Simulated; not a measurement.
# Molecular dynamics of C3H6S2 (part 1 of 2)

System: C3H6S2, SMILES C1CSCS1.
Method: RKS PBE/6-31G*.

The geometry comes from this level: PBE0-D4/def2-TZVP. Figures and captions count atoms from 1; the log counts them from 0 in places.

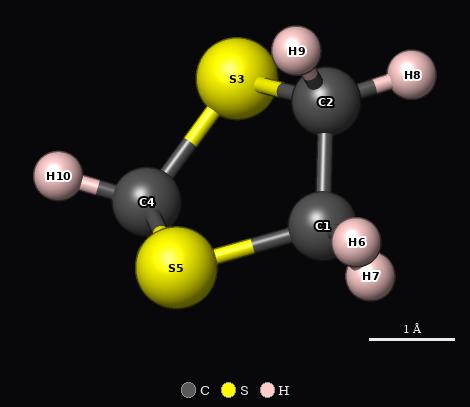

Figure 1. The input geometry (ball-and-stick view, seen at a tilt; atoms are numbered from 1 in the order of the input). Bond lengths as drawn: C–C 1.51 Å, C–H 1.09 Å and C–S 1.80 to 1.82 Å.

**Input**
```yaml
crystal:
  periodic: [false, false, false]
  atoms:
    - {symbol: C, position_ang: [-0.885390, 0.667058, 0.339314]}
    - {symbol: C, position_ang: [-0.052673, -0.244508, 1.213943]}
    - {symbol: S, position_ang: [0.853255, -1.391283, 0.141713]}
    - {symbol: C, position_ang: [0.835375, -0.363809, -1.362558]}
    - {symbol: S, position_ang: [0.191951, 1.268964, -0.972181]}
    - {symbol: H, position_ang: [-1.248107, 1.536842, 0.891650]}
    - {symbol: H, position_ang: [-1.740489, 0.135587, -0.084421]}
    - {symbol: H, position_ang: [-0.680194, -0.845023, 1.876991]}
    - {symbol: H, position_ang: [0.650130, 0.334424, 1.814517]}
    - {symbol: H, position_ang: [1.851351, -0.242115, -1.738780]}
    - {symbol: H, position_ang: [0.224802, -0.856137, -2.120177]}
basis:
  gaussian: {orbitals: "6-31G*"}
hamiltonian: {xc: {name: PBE}}
md: {timestep: 0.5 fs, n_steps: 30, ensemble: nve, temperature: 500, initial_velocities: maxwell_boltzmann, seed: 533}
```

Hardware: 4 threads of Arm Neoverse V1, 23 GiB of memory available, shared host.

Launch command:
```bash
dft run in.yaml --threads 4 --pin off --events-out ev --progress --plain --max-ram 10444MiB
```

**The program's output**
```
Functional definition: PBE
  name "PBE"
  cite "Perdew, Burke & Ernzerhof, Phys. Rev. Lett. 77, 3865 (1996) doi:10.1103/PhysRevLett.77.3865"
  parent pbe
  parameter kappa = 0.804
  parameter beta = 0.06672455060314922
  exchange = pbe_x(kappa = kappa, mu = beta*pi^2/3)
  correlation = pbe_c(beta = beta)
1185 factors; their error is unknown
mean field evaluation 1: about -24857.3591 eV, gradient 5.6e1 eV
mean field evaluation 2: about -24842.8499 eV, gradient 9.2e1 eV
mean field evaluation 4: about -24864.9678 eV, gradient 2.1e0 eV
mean field evaluation 8: about -24864.9813 eV, gradient 2.1e-1 eV
mean field evaluation 16: about -24864.8942 eV, gradient 4.0e-4 eV
mean field -24864.89420458 eV, -913.7680079877 hartree, gradient 4.3e-5 eV, S^2 0.000000; 0 other end points of the search recorded, 0 dependent functions left out
the calculation of the forces begins
reference -24864.89423123 eV, -913.7680089672 hartree; 28, 28 occupied and 67, 67 virtual orbitals, 1185 factors
md step     0: t =     0.00 fs  T =   500.0 K  F+E_penalty+E_count = -24864.89420458 eV  E_kin = 0.581670 eV  conserved = -24864.31253458 eV  (29 SCF iters)
these checks for a lower state are left out or cut short: starts, cluster_reference, orbital_swaps, neighbouring_geometries, increment
1185 factors; their error is unknown
mean field -24864.87725674 eV, -913.7673851661 hartree, gradient 8.0e-6 eV, S^2 0.000000; 0 other end points of the search recorded, 0 dependent functions left out
the calculation of the forces begins
reference -24864.87728342 eV, -913.7673861466 hartree; 28, 28 occupied and 67, 67 virtual orbitals, 1185 factors
md step     1: t =     0.50 fs  T =   486.0 K  F+E_penalty+E_count = -24864.87725674 eV  E_kin = 0.565370 eV  conserved = -24864.31188669 eV  (31 SCF iters)
[... from here on the SCF iterations and repeated set-up lines of each step are left out, up to the last step ...]
md step     2: t =     1.00 fs  T =   437.7 K  F+E_penalty+E_count = -24864.81987617 eV  E_kin = 0.509167 eV  conserved = -24864.31070935 eV  (31 SCF iters)
md step     3: t =     1.50 fs  T =   369.4 K  F+E_penalty+E_count = -24864.73916160 eV  E_kin = 0.429711 eV  conserved = -24864.30945059 eV  (32 SCF iters)
md step     4: t =     2.00 fs  T =   297.2 K  F+E_penalty+E_count = -24864.65414515 eV  E_kin = 0.345713 eV  conserved = -24864.30843191 eV  (32 SCF iters)
md step     5: t =     2.50 fs  T =   234.5 K  F+E_penalty+E_count = -24864.58061283 eV  E_kin = 0.272802 eV  conserved = -24864.30781130 eV  (31 SCF iters)
md step     6: t =     3.00 fs  T =   189.8 K  F+E_penalty+E_count = -24864.52841415 eV  E_kin = 0.220822 eV  conserved = -24864.30759260 eV  (32 SCF iters)
md step     7: t =     3.50 fs  T =   166.3 K  F+E_penalty+E_count = -24864.50117301 eV  E_kin = 0.193492 eV  conserved = -24864.30768109 eV  (31 SCF iters)
md step     8: t =     4.00 fs  T =   163.0 K  F+E_penalty+E_count = -24864.49757886 eV  E_kin = 0.189611 eV  conserved = -24864.30796763 eV  (31 SCF iters)
md step     9: t =     4.50 fs  T =   175.9 K  F+E_penalty+E_count = -24864.51302322 eV  E_kin = 0.204632 eV  conserved = -24864.30839111 eV  (31 SCF iters)
md step    10: t =     5.00 fs  T =   199.2 K  F+E_penalty+E_count = -24864.54063642 eV  E_kin = 0.231689 eV  conserved = -24864.30894726 eV  (31 SCF iters)
md step    11: t =     5.50 fs  T =   225.2 K  F+E_penalty+E_count = -24864.57157465 eV  E_kin = 0.261932 eV  conserved = -24864.30964217 eV  (31 SCF iters)
md step    12: t =     6.00 fs  T =   244.8 K  F+E_penalty+E_count = -24864.59522889 eV  E_kin = 0.284816 eV  conserved = -24864.31041333 eV  (30 SCF iters)
md step    13: t =     6.50 fs  T =   248.8 K  F+E_penalty+E_count = -24864.60050633 eV  E_kin = 0.289456 eV  conserved = -24864.31105077 eV  (30 SCF iters)
md step    14: t =     7.00 fs  T =   230.4 K  F+E_penalty+E_count = -24864.57926648 eV  E_kin = 0.268087 eV  conserved = -24864.31117956 eV  (30 SCF iters)
md step    15: t =     7.50 fs  T =   190.4 K  F+E_penalty+E_count = -24864.53193650 eV  E_kin = 0.221524 eV  conserved = -24864.31041279 eV  (30 SCF iters)
md step    16: t =     8.00 fs  T =   141.0 K  F+E_penalty+E_count = -24864.47274450 eV  E_kin = 0.164006 eV  conserved = -24864.30873879 eV  (30 SCF iters)
md step    17: t =     8.50 fs  T =   104.9 K  F+E_penalty+E_count = -24864.42889086 eV  E_kin = 0.121995 eV  conserved = -24864.30689574 eV  (30 SCF iters)
md step    18: t =     9.00 fs  T =   105.5 K  F+E_penalty+E_count = -24864.42886220 eV  E_kin = 0.122743 eV  conserved = -24864.30611918 eV  (49 SCF iters)
md step    19: t =     9.50 fs  T =   152.3 K  F+E_penalty+E_count = -24864.48431903 eV  E_kin = 0.177219 eV  conserved = -24864.30709954 eV  (31 SCF iters)
md step    20: t =    10.00 fs  T =   233.0 K  F+E_penalty+E_count = -24864.58029779 eV  E_kin = 0.271045 eV  conserved = -24864.30925310 eV  (30 SCF iters)
md step    21: t =    10.50 fs  T =   320.1 K  F+E_penalty+E_count = -24864.68362118 eV  E_kin = 0.372336 eV  conserved = -24864.31128558 eV  (30 SCF iters)
md step    22: t =    11.00 fs  T =   386.5 K  F+E_penalty+E_count = -24864.76185988 eV  E_kin = 0.449580 eV  conserved = -24864.31228008 eV  (30 SCF iters)
md step    23: t =    11.50 fs  T =   417.3 K  F+E_penalty+E_count = -24864.79754989 eV  E_kin = 0.485437 eV  conserved = -24864.31211308 eV  (30 SCF iters)
md step    24: t =    12.00 fs  T =   412.4 K  F+E_penalty+E_count = -24864.79098128 eV  E_kin = 0.479805 eV  conserved = -24864.31117627 eV  (32 SCF iters)
md step    25: t =    12.50 fs  T =   382.4 K  F+E_penalty+E_count = -24864.75486863 eV  E_kin = 0.444885 eV  conserved = -24864.30998392 eV  (32 SCF iters)
md step    26: t =    13.00 fs  T =   341.9 K  F+E_penalty+E_count = -24864.70663934 eV  E_kin = 0.397700 eV  conserved = -24864.30893947 eV  (32 SCF iters)
md step    27: t =    13.50 fs  T =   304.2 K  F+E_penalty+E_count = -24864.66208495 eV  E_kin = 0.353832 eV  conserved = -24864.30825249 eV  (32 SCF iters)
md step    28: t =    14.00 fs  T =   278.4 K  F+E_penalty+E_count = -24864.63186570 eV  E_kin = 0.323918 eV  conserved = -24864.30794764 eV  (32 SCF iters)
md step    29: t =    14.50 fs  T =   269.0 K  F+E_penalty+E_count = -24864.62084334 eV  E_kin = 0.312906 eV  conserved = -24864.30793753 eV  (31 SCF iters)
these checks for a lower state are left out or cut short: starts, cluster_reference, orbital_swaps, neighbouring_geometries, increment
1185 factors; their error is unknown
mean field evaluation 256: about -24864.6292 eV, gradient 8.3e-6 eV
mean field -24864.62920880 eV, -913.7582695723 hartree, gradient 8.3e-6 eV, S^2 0.000000; 0 other end points of the search recorded, 0 dependent functions left out
the calculation of the forces begins
reference -24864.62923583 eV, -913.7582705657 hartree; 28, 28 occupied and 67, 67 virtual orbitals, 1185 factors
1185 factors; their error is unknown
mean field -24864.62920880 eV, -913.7582695723 hartree, gradient 8.4e-6 eV, S^2 0.000000; 1 other end points of the search recorded, 0 dependent functions left out
the calculation of the forces begins
reference -24864.62923583 eV, -913.7582705657 hartree; 28, 28 occupied and 67, 67 virtual orbitals, 1185 factors
md step    30: t =    15.00 fs  T =   276.0 K  F+E_penalty+E_count = -24864.62920880 eV  E_kin = 0.321092 eV  conserved = -24864.30811713 eV  (50 SCF iters)
```

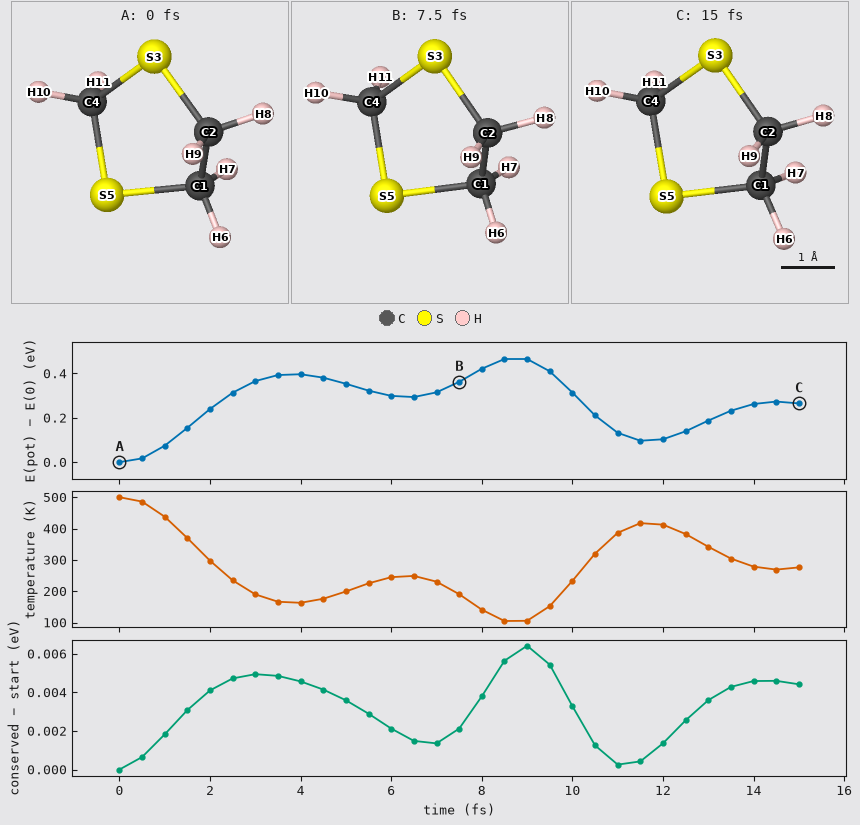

Figure 2. Frames of the molecular dynamics (ball-and-stick, seen at a tilt) above the curves, on which the letters mark them. The trajectory kept here has 31 frames over 15 fs. The temperature starts at 500 K, ranges from 105 to 500 K and averages 270 K over the second half. The potential energy ends 0.265 eV above its first value. The conserved quantity stays within 0.0064 eV. After an unweighted best fit of the last frame on the first, the root-mean-square displacement is 0.08 Å, and H7 has moved furthest (0.19 Å).

```
Total energy: -24864.62923583 eV, -913.7582705657 hartree
Atom 0 at    -0.904186     0.651578     0.335807 Å, force    -2.728904     0.731684     0.458252 eV/Å
Atom 1 at    -0.034882    -0.246915     1.212120 Å, force    -0.045245     0.744811     0.347040 eV/Å
Atom 2 at     0.853129    -1.414346     0.158045 Å, force     0.299210    -0.507248    -0.522527 eV/Å
Atom 3 at     0.852989    -0.372491    -1.385089 Å, force    -0.531948     0.101351     0.066928 eV/Å
Atom 4 at     0.190167     1.298543    -0.978503 Å, force    -0.211541    -0.296195    -0.114529 eV/Å
Atom 5 at    -1.280540     1.552894     0.979419 Å, force     0.657018    -1.146971    -1.030634 eV/Å
Atom 6 at    -1.944843     0.141574    -0.058923 Å, force     2.512355     0.812337     0.648490 eV/Å
Atom 7 at    -0.665738    -0.804681     1.921006 Å, force     0.065102    -0.135302     0.090735 eV/Å
Atom 8 at     0.693551     0.396244     1.777591 Å, force    -0.448621    -0.411718    -0.233965 eV/Å
Atom 9 at     1.857294    -0.258209    -1.781985 Å, force     0.600517     0.148122     0.040676 eV/Å
Atom 10 at     0.260598    -0.854914    -2.183710 Å, force    -0.167944    -0.040870     0.249533 eV/Å
Dipole moment:    -0.209893     0.056117     0.112762 e Å
```

**Trajectory as extended XYZ (Å, eV, eV/Å), 31 frames, from step=0 to step=30**
```
11
Properties=species:S:1:pos:R:3:forces:R:3 step=0 time_fs=0.0 energy=-24864.89421 temperature=500.0
C    -0.8854    0.6671    0.3393   -0.1761  -0.0176   0.1082
C    -0.0527   -0.2445    1.2139   -0.0407   0.0584   0.1252
S     0.8533   -1.3913    0.1417    0.3322  -0.8627   0.1859
C     0.8354   -0.3638   -1.3626    0.0423  -0.0393  -0.1315
S     0.1920    1.2690   -0.9722    0.1446   0.8868  -0.3760
H    -1.2481    1.5368    0.8917   -0.1455   0.2844   0.1990
H    -1.7405    0.1356   -0.0844   -0.3300  -0.1873  -0.1127
H    -0.6802   -0.8450    1.8770   -0.2212  -0.1751   0.2473
H     0.6501    0.3344    1.8145    0.2256   0.2148   0.2420
H     1.8514   -0.2421   -1.7388    0.3486   0.0337  -0.1811
H     0.2248   -0.8561   -2.1202   -0.1798  -0.1962  -0.3063
11
Properties=species:S:1:pos:R:3:forces:R:3 step=1 time_fs=0.5 energy=-24864.87726 temperature=486.0
C    -0.8819    0.6630    0.3414   -1.0596   0.0852  -0.1466
C    -0.0551   -0.2428    1.2096    0.3014   0.1003   0.3081
S     0.8528   -1.3912    0.1421    0.3461  -0.8669   0.2022
C     0.8361   -0.3633   -1.3633   -0.2880  -0.0713   0.1067
S     0.1921    1.2696   -0.9720    0.1057   0.8245  -0.3732
H    -1.2317    1.5477    0.9074   -0.1062  -0.1241  -0.0850
H    -1.7595    0.1132   -0.0915    0.3489   0.3392   0.2614
H    -0.6809   -0.8359    1.8744   -0.2860  -0.2670   0.3278
H     0.6499    0.3426    1.8118    0.1234   0.1011   0.1465
H     1.8417   -0.2400   -1.7318    0.7408   0.0627  -0.3429
H     0.2262   -0.8655   -2.1111   -0.2264  -0.1836  -0.4049
11
Properties=species:S:1:pos:R:3:forces:R:3 step=2 time_fs=1.0 energy=-24864.81988 temperature=437.7
C    -0.8786    0.6589    0.3435   -1.7784   0.2558  -0.3506
C    -0.0574   -0.2411    1.2053    0.6261   0.1158   0.5207
S     0.8524   -1.3912    0.1424    0.3582  -0.8683   0.2184
C     0.8367   -0.3629   -1.3640   -0.6010  -0.1172   0.2998
S     0.1922    1.2704   -0.9719    0.0637   0.7599  -0.3676
H    -1.2156    1.5583    0.9229   -0.0863  -0.4955  -0.3478
H    -1.7778    0.0917   -0.0980    0.8857   0.7677   0.5554
H    -0.6822   -0.8274    1.8726   -0.3261  -0.3358   0.3850
H     0.6500    0.3511    1.8095    0.0166  -0.0175   0.0477
H     1.8337   -0.2378   -1.7257    1.0889   0.0878  -0.4873
H     0.2271   -0.8753   -2.1029   -0.2475  -0.1526  -0.4738
11
Properties=species:S:1:pos:R:3:forces:R:3 step=3 time_fs=1.5 energy=-24864.73916 temperature=369.4
C    -0.8756    0.6549    0.3455   -2.3307   0.4690  -0.5163
C    -0.0596   -0.2394    1.2011    0.9155   0.0941   0.7592
S     0.8520   -1.3912    0.1428    0.3686  -0.8670   0.2342
C     0.8372   -0.3625   -1.3647   -0.8507  -0.1733   0.4285
S     0.1923    1.2712   -0.9717    0.0201   0.6940  -0.3604
H    -1.1997    1.5677    0.9377   -0.0893  -0.8078  -0.5745
H    -1.7939    0.0720   -0.1032    1.2824   1.0979   0.7705
H    -0.6844   -0.8197    1.8717   -0.3355  -0.3762   0.4120
H     0.6502    0.3595    1.8072   -0.0841  -0.1324  -0.0453
H     1.8284   -0.2353   -1.7207    1.3444   0.1028  -0.5973
H     0.2274   -0.8855   -2.0960   -0.2405  -0.1012  -0.5105
11
Properties=species:S:1:pos:R:3:forces:R:3 step=4 time_fs=2.0 energy=-24864.65415 temperature=297.2
C    -0.8731    0.6509    0.3474   -2.7346   0.6988  -0.6575
C    -0.0616   -0.2377    1.1970    1.1569   0.0297   1.0176
S     0.8517   -1.3913    0.1432    0.3771  -0.8632   0.2490
C     0.8376   -0.3621   -1.3652   -0.9948  -0.2334   0.4801
S     0.1924    1.2720   -0.9716   -0.0232   0.6277  -0.3529
H    -1.1840    1.5752    0.9510   -0.1150  -1.0500  -0.7572
H    -1.8069    0.0549   -0.1065    1.5563   1.3409   0.9162
H    -0.6873   -0.8129    1.8717   -0.3119  -0.3865   0.4054
H     0.6501    0.3676    1.8049   -0.1703  -0.2363  -0.1254
H     1.8263   -0.2326   -1.7171    1.4661   0.1021  -0.6590
H     0.2271   -0.8959   -2.0902   -0.2065  -0.0297  -0.5163
11
Properties=species:S:1:pos:R:3:forces:R:3 step=5 time_fs=2.5 energy=-24864.58061 temperature=234.5
C    -0.8712    0.6471    0.3491   -3.0120   0.9230  -0.7838
C    -0.0634   -0.2359    1.1932    1.3438  -0.0770   1.2872
S     0.8514   -1.3914    0.1436    0.3841  -0.8574   0.2624
C     0.8377   -0.3617   -1.3657   -1.0077  -0.2912   0.4522
S     0.1926    1.2729   -0.9716   -0.0646   0.5617  -0.3465
H    -1.1685    1.5802    0.9625   -0.1612  -1.2183  -0.8928
H    -1.8162    0.0411   -0.1077    1.7276   1.5103   1.0037
H    -0.6910   -0.8071    1.8728   -0.2569  -0.3684   0.3655
H     0.6496    0.3751    1.8022   -0.2356  -0.3240  -0.1873
H     1.8277   -0.2296   -1.7151    1.4319   0.0822  -0.6653
H     0.2263   -0.9063   -2.0856   -0.1494   0.0590  -0.4953
11
Properties=species:S:1:pos:R:3:forces:R:3 step=6 time_fs=3.0 energy=-24864.52841 temperature=189.8
C    -0.8698    0.6435    0.3507   -3.1811   1.1253  -0.9007
C    -0.0649   -0.2342    1.1896    1.4747  -0.2207   1.5566
S     0.8511   -1.3917    0.1440    0.3895  -0.8497   0.2737
C     0.8377   -0.3614   -1.3661   -0.8879  -0.3418   0.3538
S     0.1927    1.2738   -0.9715   -0.1025   0.4968  -0.3422
H    -1.1535    1.5822    0.9719   -0.2250  -1.3127  -0.9808
H    -1.8214    0.0308   -0.1064    1.8123   1.6178   1.0422
H    -0.6954   -0.8021    1.8747   -0.1755  -0.3266   0.2971
H     0.6486    0.3819    1.7992   -0.2758  -0.3915  -0.2276
H     1.8326   -0.2265   -1.7148    1.2468   0.0433  -0.6184
H     0.2251   -0.9167   -2.0823   -0.0754   0.1599  -0.4536
11
Properties=species:S:1:pos:R:3:forces:R:3 step=7 time_fs=3.5 energy=-24864.50117 temperature=166.3
C    -0.8691    0.6402    0.3521   -3.2523   1.2950  -1.0091
C    -0.0661   -0.2325    1.1864    1.5520  -0.3922   1.8123
S     0.8508   -1.3920    0.1445    0.3939  -0.8407   0.2822
C     0.8375   -0.3612   -1.3664   -0.6583  -0.3827   0.2033
S     0.1928    1.2748   -0.9715   -0.1360   0.4332  -0.3409
H    -1.1390    1.5811    0.9790   -0.3035  -1.3344  -1.0213
H    -1.8222    0.0245   -0.1026    1.8197   1.6707   1.0372
H    -0.7001   -0.7979    1.8774   -0.0755  -0.2685   0.2076
H     0.6469    0.3877    1.7955   -0.2887  -0.4364  -0.2444
H     1.8404   -0.2232   -1.7159    0.9405  -0.0109  -0.5284
H     0.2238   -0.9266   -2.0800    0.0081   0.2669  -0.3986
11
Properties=species:S:1:pos:R:3:forces:R:3 step=8 time_fs=4.0 energy=-24864.49758 temperature=163.0
C    -0.8691    0.6370    0.3534   -3.2269   1.4267  -1.1068
C    -0.0670   -0.2309    1.1835    1.5806  -0.5805   2.0402
S     0.8506   -1.3923    0.1449    0.3975  -0.8305   0.2873
C     0.8371   -0.3611   -1.3667   -0.3571  -0.4131   0.0238
S     0.1929    1.2758   -0.9715   -0.1644   0.3712  -0.3429
H    -1.1252    1.5768    0.9836   -0.3940  -1.2843  -1.0142
H    -1.8187    0.0221   -0.0964    1.7517   1.6708   0.9909
H    -0.7050   -0.7943    1.8805    0.0340  -0.2020   0.1065
H     0.6445    0.3925    1.7913   -0.2733  -0.4574  -0.2368
H     1.8505   -0.2200   -1.7182    0.5586  -0.0742  -0.4106
H     0.2225   -0.9359   -2.0787    0.0934   0.3732  -0.3373
11
Properties=species:S:1:pos:R:3:forces:R:3 step=9 time_fs=4.5 energy=-24864.51302 temperature=175.9
C    -0.8697    0.6342    0.3544   -3.0973   1.5202  -1.1891
C    -0.0676   -0.2294    1.1810    1.5659  -0.7743   2.2269
S     0.8504   -1.3927    0.1454    0.4005  -0.8196   0.2884
C     0.8367   -0.3610   -1.3669   -0.0265  -0.4335  -0.1615
S     0.1930    1.2768   -0.9716   -0.1881   0.3108  -0.3482
H    -1.1123    1.5695    0.9857   -0.4940  -1.1622  -0.9589
H    -1.8110    0.0237   -0.0878    1.6021   1.6144   0.9012
H    -0.7098   -0.7913    1.8839    0.1440  -0.1351   0.0033
H     0.6415    0.3961    1.7865   -0.2300  -0.4539  -0.2051
H     1.8619   -0.2169   -1.7216    0.1499  -0.1394  -0.2808
H     0.2214   -0.9444   -2.0782    0.1735   0.4724  -0.2762
```

Time and hardware: the run behind this (11 atoms in its input) took 34 s (wall time) on 4 threads of Arm Neoverse V1. The machine was shared with other jobs. The program was a development build.
